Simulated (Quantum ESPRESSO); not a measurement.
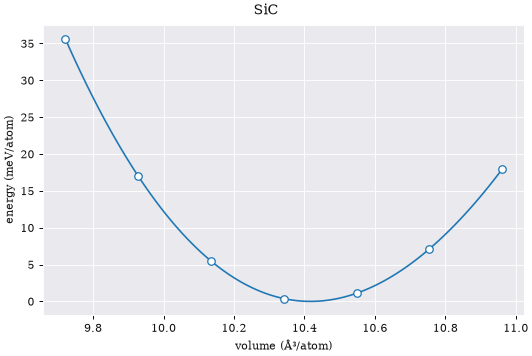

The figure shows the energy against volume for SiC, space group P6_3mc (No. 186).

Starting cell:
```cif
data_structure
_symmetry_space_group_name_H-M 'P 1'
_symmetry_Int_Tables_number 1
_cell_length_a 3.0760
_cell_length_b 3.0760
_cell_length_c 5.0480
_cell_angle_alpha 90.000
_cell_angle_beta 90.000
_cell_angle_gamma 120.000
_cell_volume 41.36
loop_
_atom_site_label
_atom_site_type_symbol
_atom_site_fract_x
_atom_site_fract_y
_atom_site_fract_z
_atom_site_occupancy
Si1 Si 0.66667 0.33333 0.50000 1
Si2 Si 0.33333 0.66667 0.00000 1
C1 C 0.66667 0.33333 0.88500 1
C2 C 0.33333 0.66667 0.38500 1
```

Computed with Quantum ESPRESSO 7.5: plane-wave DFT, no spin polarisation; energies at scaled volumes of the given cell, shape and fractions fixed, counted from the fit's minimum, third-order Birch-Murnaghan fit. Level: r2SCAN.

| setting | value |
| --- | --- |
| k mesh | 6×6×3 |
| occupations | Fermi–Dirac |
| smearing width | 0.05 eV |
| potentials | SG15 PBE 1.2 |
| wave cutoff | 1197 eV |
| density cutoff | 4789 eV |

**What equilibrium volume and bulk modulus follow from the curve?**

A third-order Birch–Murnaghan fit gives V0 = 10.42 Å³/atom, B0 = 220 GPa and B′ = 3.9.

Keep in mind: potentials made for another functional; shape and atomic fractions are frozen while scaling, which makes layered, chain and framework solids too stiff.

Time and hardware: the r2SCAN equation of state behind this (4 atoms in its input) took 2.6 min (wall time) on 4 MPI ranks of Intel Xeon 6975P-C (Granite Rapids). Launch command: `OMP_NUM_THREADS=1 mpirun -n 4 pw.x -nk 2 -in pw.in > pw.out`. The host was shared with other jobs, which can slow a run.
